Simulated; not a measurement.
**HgIBr: band-structure calculation**

System: HgIBr (Cmc2₁, 6 atoms in the cell).
Method: DFT, r2SCAN, plane waves, PAW, no spin polarisation.

The structure derives from a Materials Project entry. The geometry comes from this level: r2scan-rvv10. Figures and captions count atoms from 1; the log counts them from 0 in places.

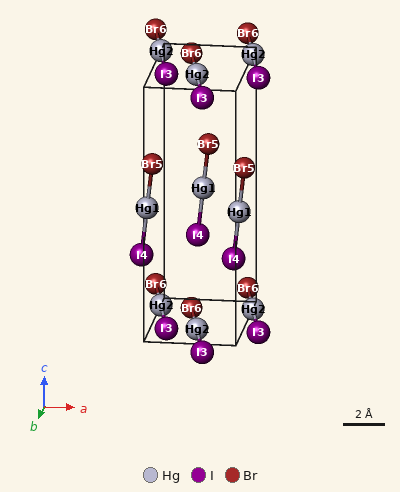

*The input geometry (ball-and-stick view of the cell 2 times as large as that of the calculation, set on its symmetry axes, seen at an oblique angle; atoms are numbered from 1 in the order of the input). An atom can appear more than once, as a periodic image.*

Near neighbours in the periodic cell (some may lie outside the picture): Hg has 1 Br at 2.50 Å and 1 I at 2.65 Å; I has 1 Hg at 2.65 Å; Br has 1 Hg at 2.50 Å.

### Summary

| quantity | value |
| --- | --- |
| outcome | converged |
| space group (tolerance 0.01 Å) | Cmc2₁ (36) |
| electrons treated | 88 |
| free energy | −48300.1349 eV |
| Fermi energy | 4.549 eV |
| gap on the k-point mesh | 2.39 eV |
| pressure | 0.81 GPa |
| largest force (length of the vector) | 0.014 eV/Å |
| hardware | 4 threads of Arm Neoverse V2, 24 GiB of memory available, shared host |
| wall time | 18 s (CPU time 70 s) |
| peak memory | 1 GiB |

Spin–orbit coupling is left out, which matters for Hg.

### Input
```yaml
crystal:
  lattice:
    - [2.2764723743, -3.6010626188, 0.0]
    - [2.2764723743, 3.6010626188, 0.0]
    - [0.0, 0.0, 13.0766249079]
  atoms:
    - { symbol: Hg, position: [0.8421268036, 0.1578731964, 0.5005945275] }
    - { symbol: Hg, position: [0.1578731964, 0.8421268036, 0.0005945275] }
    - { symbol: I, position: [0.8890496773, 0.1109503227, 0.1386232068] }
    - { symbol: I, position: [0.1109503227, 0.8890496773, 0.6386232068] }
    - { symbol: Br, position: [0.5840570717, 0.4159429283, 0.3727812658] }
    - { symbol: Br, position: [0.4159429283, 0.5840570717, 0.8727812658] }
kpoints:
  mp_grid: { grid: [6, 6, 2] }
  band_path:
    path:
      - [0.0, 0.0, 0.0]
      - [0.5, -0.5, 0.0]
      - [0.6500912718, -0.3499087282, 0.0]
      - [0.3499087282, 0.3499087282, 0.0]
      - [0.0, 0.0, -0.5]
      - [0.3499087282, 0.3499087282, -0.5]
      - [0.6500912718, -0.3499087282, -0.5]
      - [0.5, -0.5, -0.5]
      - [0.5, 0.0, 0.0]
      - [0.0, 0.0, 0.369792]
    npoints: 1
hamiltonian:
  xc: r2scan
scf:
  occupations: { method: fixed }
  n_extra_bands: 5
output:
  forces: true
  stress: true
  eigenvalues: true
```

Run as:
```bash
dft run input.yaml --threads 4 --pin off --max-ram 5529MiB --backend cpu --events-out ev --progress --plain --runs-dir out
```

### What the program printed
```
scf.n_extra_bands = 5 over 44 filled bands (N_el = 88.0): the run solves 49 bands
Engine: dft, aarch64-unknown-linux-gnu
Pseudopotentials: kind: paw
Pseudopotential: Hg, paw, valence charge 20, recommended cutoff 500 eV (meta_gga), Hg.paw
Pseudopotential: I, paw, valence charge 17, recommended cutoff 500 eV (meta_gga), I.paw
Pseudopotential: Br, paw, valence charge 7, recommended cutoff 500 eV (meta_gga), Br.paw
Functional definition: r2SCAN
  parameter k0 = 0.174
  parameter k1 = 0.065
  parameter a1 = 4.9479
  exchange = r2scan_x(k0 = k0, k1 = k1, a1 = a1)
  correlation = r2scan_c
Crystal: 6 atoms, lattice volume = 214.397 Å³
Basis set: ecut = 500 eV, 5439 PW (Γ), exchange–correlation on 128×128×384 points (64 copies of the dense FFT grid, shifted against one another)
Bands: 49, of which v1, the nominal top of the filled ones, is band 44 counted from 1 (43 counted from 0)
Symmetry: 4 space group operations
Space group: Cmc21 (ITA 36), of the structure as read, at distance tolerance 6.0e-5 Å
k-points: 26 of 72
Non-local potential: Hg, projectors of the file, l = 0: 3, l = 1: 2, l = 2: 2, l = 3: 1
Non-local potential: I, projectors of the file, l = 0: 2, l = 1: 2, l = 2: 2, l = 3: 2
Non-local potential: Br, projectors of the file, l = 0: 2, l = 1: 2, l = 2: 2
PAW form: soft (Blöchl's): semilocal exchange-correlation on the pseudo side does not see the compensation charge
PAW frozen core: Hg, regenerated for the run's functional (the file was generated under x = pbe(κ = 0.804, μ = 0.2195149727645171), c = pbe(β = 0.06672455060314922))
PAW frozen core: I, regenerated for the run's functional (the file was generated under x = pbe(κ = 0.804, μ = 0.2195149727645171), c = pbe(β = 0.06672455060314922))
PAW frozen core: Br, regenerated for the run's functional (the file was generated under x = pbe(κ = 0.804, μ = 0.2195149727645171), c = pbe(β = 0.06672455060314922))
PAW one-centre angular grid: Hg, 590 points (default); XC on 160 Gauss nodes
PAW one-centre angular grid: I, 590 points (default); XC on 160 Gauss nodes
PAW one-centre angular grid: Br, 302 points (default); XC on 160 Gauss nodes
Initial density: superposition of atomic densities (neutral atoms: chi_scale 0, normalization atom), corrected by the library's trained network
Initial wavefunctions: pseudopotential atomic-orbital guess
Functional: x = r2scan, c = r2scan; τ floored in thin density (d = 2e-4 eV/Å³)
SCF iter   1: F=—  HF=-48300.123660 eV  |F-HF|=—  |Δ(HF+E_count)|=         —  Δρ=5.22e-3  dr2=4.56e-2  dr2_τ=5.86e-2  ethr=1.77e-3  ⟨swp⟩=5.9  Hψ=4461  notcnv=0  defer=78
preconditioner: auto → Resta (q_TF=auto, 2.352 Å⁻¹)  ε∞=4.4  [insulator: Δε(μ)=2.364 eV  Ē_g=9.977 eV  n_scr=50 (ndim 8)  ℏωp=18.3 eV  f_vac=0.130  ε∞_Penn≈4.4]
SCF iter   2: F=—  HF=-48300.133730 eV  |F-HF|=—  |Δ(HF+E_count)|=   1.01e-2  Δρ=2.43e-3  dr2=7.99e-3  dr2_τ=1.49e-3  ethr=5.19e-5  ⟨swp⟩=3.0  Hψ=2314  notcnv=0  defer=78
SCF iter   3: F=—  HF=-48300.134614 eV  |F-HF|=—  |Δ(HF+E_count)|=   8.84e-4  Δρ=6.30e-4  dr2=9.86e-4  dr2_τ=2.26e-5  ethr=9.08e-6  ⟨swp⟩=3.0  Hψ=2444  notcnv=0  defer=78
SCF iter   4: F=—  HF=-48300.134742 eV  |F-HF|=—  |Δ(HF+E_count)|=   1.28e-4  Δρ=1.46e-4  dr2=4.21e-5  dr2_τ=8.76e-6  ethr=1.12e-6  ⟨swp⟩=2.0  Hψ=1924  notcnv=0  defer=78
SCF iter   5: F=—  HF=-48300.134920 eV  |F-HF|=—  |Δ(HF+E_count)|=   1.78e-4  Δρ=5.12e-5  dr2=7.37e-6  dr2_τ=3.04e-7  ethr=4.78e-8  ⟨swp⟩=2.0  Hψ=2185  notcnv=0  defer=78
SCF iter   6: F=—  HF=-48300.134924 eV  |F-HF|=—  |Δ(HF+E_count)|=   4.19e-6  Δρ=1.08e-5  dr2=5.12e-7  dr2_τ=1.39e-8  ethr=8.38e-9  ⟨swp⟩=2.0  Hψ=1632  notcnv=0  defer=78
SCF iter   7: F=-48300.134925 eV  HF=-48300.134925 eV  |F-HF|=2.91e-8  |Δ(HF+E_count)|=   3.59e-7  Δρ=3.47e-6  dr2=4.06e-8  dr2_τ=9.71e-10  ethr=1.14e-10  ⟨swp⟩=14.9  Hψ=7372  notcnv=0
SCF 1 converged in 7 iterations: F = -48300.134925 eV  dr2 = 4.06e-8
  greatest PAW one-centre occupation: 1.001 electrons in one spin orbital (limit 2), on the Hg atom at site 1 (counted from 0), in its partial waves of l = 0
```

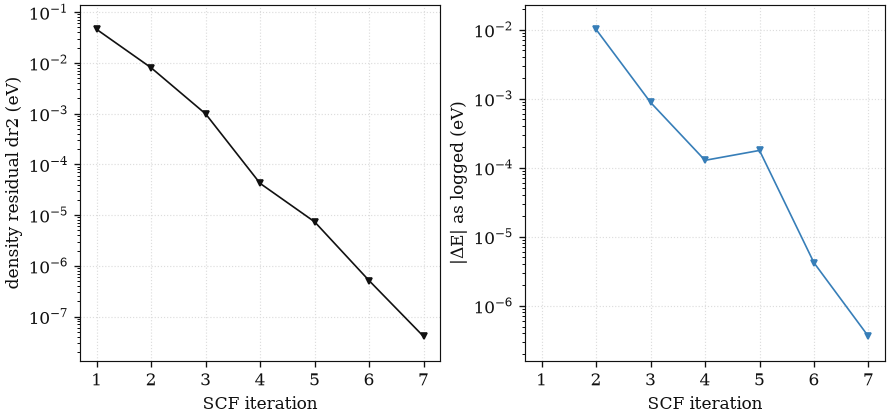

*Convergence of the self-consistent field: density residual dr2 and size of the energy change against the SCF iteration.*

The residual falls at every step.

```
NSCF: frozen V_eff on 10 k-points
SCF converged after 7 iterations
Free energy (F): -48300.134925 eV
Harris-Foulkes:  -48300.134925 eV  (|F-HF|=2.91e-8)
Internal energy: -48300.134925 eV  (E = F + TS)
E sigma→0 (E₀):  -48300.134925 eV
Fermi energy:    4.549110 eV
--- Per-component energies (eV) ---
  E_band       = -1995.523366
  E_kinetic    = 1849.059886
  E_local      = -12856.060962  (includes V_loc(G=0)·N_el)
  E_nonlocal   = 108.695490
  E_hartree    = 5856.763887
  E_xc         = -1156.058181
  E_vxc        = -1082.646146  (∫ρ·V_xc dr)
  E_paw        = -34160.562238  (= ΣΔE_a)
  E_vpaw       = -1795.735611  (= ΣTr[D̂ρ^β])
  E_aug_tail   = 0.000709  (compensation charges beyond the density's cutoff)
  E_vtau       = 67.630428  (kinetic-family band-sum trace: ∫τ·v_τ [+ j·A + Jᵃ·Aᵃ] dr)
  E_ewald      = -7941.505378
  E_core_change = -0.468137  (= ΣΔE_core)
  E_smearing   = -0.000000  (= −TS)
  E_closure    = 0.000000  (closes the sum)
  Σ components = -48300.134925   (vs F -48300.134925, Δ=0.00e0)
--- Forces (eV/Å), atoms counted from 1 ---
  atom   1  Hg    -0.00000000    -0.00269194     0.00432772
  atom   2  Hg     0.00000000     0.00269194     0.00432772
  atom   3  I      0.00000000    -0.01374206    -0.00441397
  atom   4  I     -0.00000000     0.01374206    -0.00441397
  atom   5  Br     0.00000000    -0.01070573     0.00008604
  atom   6  Br    -0.00000000     0.01070573     0.00008604
  max |Σ_I F_I| component: 4.03e-7 eV/Å
--- Stress (GPa, compression-positive) ---
        0.868982       0.000000      -0.000000
        0.000000       0.790686       0.000000
       -0.000000       0.000000       0.760468
  P = ⅓ Tr σ = 0.8067 GPa (8.067 kbar)
--- Band table (eV; the first three rows and the last of 26) ---
  k-point 0: bands = ["-111.5344", "-111.5344", "-59.5106", "-59.5106", "-59.3413", "-59.3413", "-59.3309", "-59.3309", "-40.3413", "-40.3413", "-40.2776", "-40.2776", "-40.2715", "-40.2715", "-40.1006", "-40.1006", "-40.0990", "-40.0989", "-9.9483", "-9.9178", "-7.6458", "-7.5606", "-2.2031", "-2.1026", "-1.6841", "-1.6473", "-1.6370", "-1.6356", "-1.2554", "-1.2547", "-1.1965", "-1.1941", "0.6611", "1.1154", "2.3121", "2.9056", "3.4480", "3.6033", "3.6252", "3.9927", "4.4130", "4.4258", "4.5044", "4.5318", "6.9364", "8.0779", "9.5162", "9.6405", "10.9423"]
  k-point 1: bands = ["-111.5344", "-111.5344", "-59.5106", "-59.5106", "-59.3413", "-59.3413", "-59.3309", "-59.3309", "-40.3413", "-40.3413", "-40.2776", "-40.2776", "-40.2715", "-40.2715", "-40.1006", "-40.1006", "-40.0990", "-40.0990", "-9.9333", "-9.9333", "-7.6033", "-7.6033", "-2.1500", "-2.1500", "-1.6677", "-1.6677", "-1.6363", "-1.6363", "-1.2550", "-1.2550", "-1.1954", "-1.1954", "0.8348", "0.8348", "2.7319", "2.7319", "3.5826", "3.5826", "3.6142", "3.6142", "4.4195", "4.4195", "4.5491", "4.5491", "7.5111", "7.5111", "9.5966", "9.5966", "10.9627"]
  k-point 2: bands = ["-111.5344", "-111.5344", "-59.5107", "-59.5107", "-59.3413", "-59.3413", "-59.3309", "-59.3309", "-40.3413", "-40.3413", "-40.2775", "-40.2775", "-40.2714", "-40.2714", "-40.1006", "-40.1006", "-40.0989", "-40.0989", "-9.9121", "-9.8873", "-7.5799", "-7.5116", "-2.1739", "-2.0716", "-1.6702", "-1.6512", "-1.6020", "-1.5892", "-1.2629", "-1.2591", "-1.1884", "-1.1869", "0.7162", "0.9670", "2.2563", "2.7654", "3.2020", "3.3377", "3.5329", "3.6942", "3.9598", "4.0830", "4.3982", "4.4800", "7.3394", "7.9877", "10.0288", "10.1323", "10.7104"]
  k-point 25: bands = ["-111.5344", "-111.5344", "-59.5108", "-59.5108", "-59.3414", "-59.3414", "-59.3311", "-59.3311", "-40.3414", "-40.3414", "-40.2771", "-40.2771", "-40.2711", "-40.2711", "-40.1003", "-40.1003", "-40.0991", "-40.0991", "-9.7492", "-9.7492", "-7.2706", "-7.2706", "-1.9409", "-1.9409", "-1.5239", "-1.5239", "-1.5151", "-1.5151", "-1.2650", "-1.2650", "-1.1771", "-1.1771", "0.5440", "0.5440", "1.5277", "1.5277", "2.6123", "2.6123", "2.7833", "2.7833", "3.9788", "3.9788", "4.0468", "4.0468", "7.2005", "7.2005", "10.0968", "10.0968", "11.5393"]
```

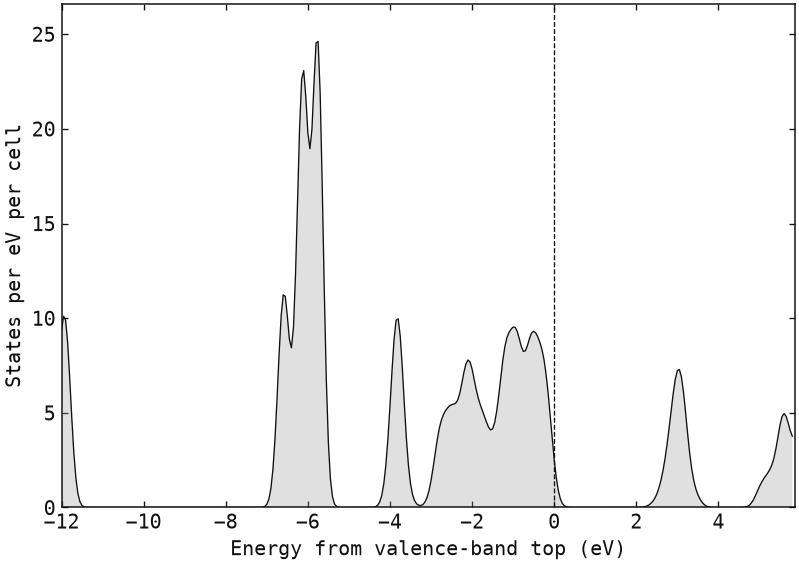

*Density of states (the curve is built from the levels of the k mesh with Gaussians 0.3 eV wide, which also blur the band edges), with energies from the valence-band top.*

There is a gap of 2.39 eV on the k-point mesh. Small ripples come from the finite k-point mesh.
